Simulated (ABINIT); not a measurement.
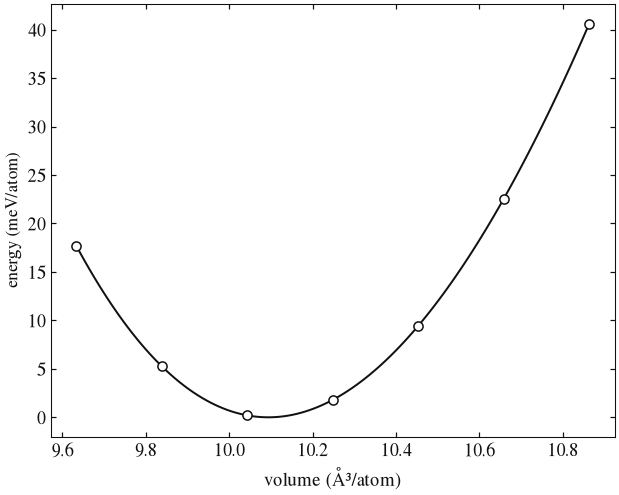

Plotted: energy against volume for ZrB₂, space group P6/mmm (No. 191).

Cell as given: a = 3.170 Å, b = 3.170 Å, c = 3.533 Å, α = 90.00°, β = 90.00°, γ = 120.00°; 3 atoms.

Method: plane-wave DFT, no spin polarisation; energies at scaled volumes of the given cell, shape and fractions fixed, counted from the fit's minimum, third-order Birch-Murnaghan fit (ABINIT 10.8.3). Level: PBEsol.

- k mesh: 10×10×8
- occupations: Fermi–Dirac
- smearing width: 0.05 eV
- potentials: PseudoDojo NC SR PBEsol v0.4.1 standard
- wave cutoff: 1034 eV

How stiff is the solid, and where is its volume at rest?

A third-order Birch–Murnaghan fit gives V0 = 10.09 Å³/atom, B0 = 250 GPa and B′ = 3.9.

Limits of the calculation: pressures at fixed basis lie under the slope of the energies; shape and atomic fractions are frozen while scaling, which makes layered, chain and framework solids too stiff.

Time and hardware: the PBEsol equation of state behind this (3 atoms in its input) took 4.4 min (wall time) on one thread of Arm Neoverse V2. Command: `abinit run.abi > log 2>&1`. The host was shared with other jobs.
